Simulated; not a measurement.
# How HfN expands on heating

HfN (space group Fm3̄m, No. 225); a = 4.502 Å. Computed with PBEsol phonons from the program in the quasi-harmonic approximation.

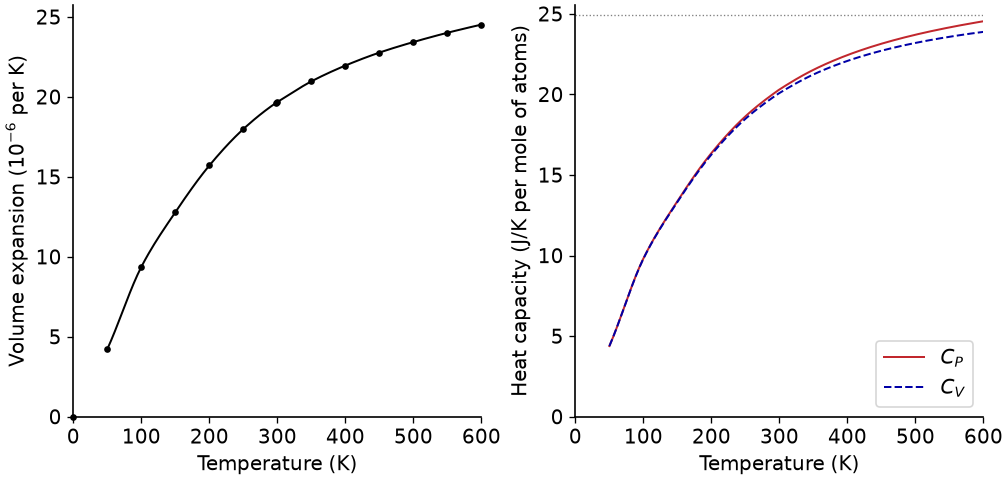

At 300 K the volume grows by 19.7 × 10⁻⁶ per kelvin, which is 6.6 × 10⁻⁶ for a length. At 600 K the heat capacity at constant pressure exceeds that at constant volume by 0.7 J/K per mole of atoms. These are quasi-harmonic values: phonons at several volumes, no other anharmonic effects.

Run time: 23 min on 8 threads of Arm Neoverse V2, shared host (DFPT phonons and thermal expansion, PBEsol, HfN, 2 atoms, k-mesh 16×16×16, cutoff 487.2 eV, q-mesh 4×4×4).
